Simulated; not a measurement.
# Charge states of V_F(1) in CsCaF₃

An F vacancy (V_F(1)) in CsCaF₃ (Pm3̄m), in a supercell of 60 atoms. The total energies were computed with r²SCAN, at geometries from PBEsol. The number in brackets tells inequivalent sites apart, in the order of the run's input. Formation energies are given with chemical potentials of the pure elements. For F this is the F-rich limit, where the defect costs the most; other conditions shift all charge states alike. The solid line is the lowest formation energy, dotted lines continue each charge state, and the slope is the charge.

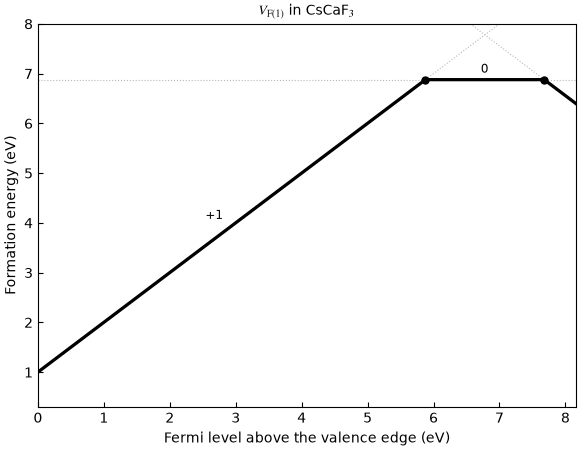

As the Fermi level rises through the gap, the lowest state goes +1 → 0 → −1. The transition levels are ε(+1/0) = 5.88 eV and ε(0/−1) = 7.68 eV, counted from the valence edge.

Charge states from +1 to −1 were run. The corrections for finite cell size reach 0.30 eV. The gap is 8.16 eV in r²SCAN, as a rule still less than the measured one.

Wall times in the study that this comes from, which may hold more runs than are used here, all on 4 threads of Arm Neoverse V2, shared host:

| run | level | formula | atoms | charge | k-mesh | cutoff | wall time |
| --- | --- | --- | --- | --- | --- | --- | --- |
| SCF | r2SCAN | Cs12Ca12F35 | 59 | -1 | 1×1×1 | 500 eV | 41 s |
| SCF and fields at the nuclei | r2SCAN, spin-polarised | Cs12Ca12F35 | 59 | 0 | 1×1×1 | 500 eV | 2.2 min |
| SCF | r2SCAN | Cs12Ca12F35 | 59 | +1 | 1×1×1 | 500 eV | 40 s |
| SCF | r2SCAN | CsCaF3 | 15 | 0 | 1×2×2 | 500 eV | 4.4 s |
| SCF and bands | r2SCAN | CsCaF3 | 5 | 0 | 6×6×6 | 500 eV | 3.8 s |
| place-levels (post-processing) | r2SCAN | Cs12Ca12F35 | 59 | 0 | – | – | 0.17 s |

Each time is that of one step. Some steps read the files of earlier runs, which need not all be listed here.
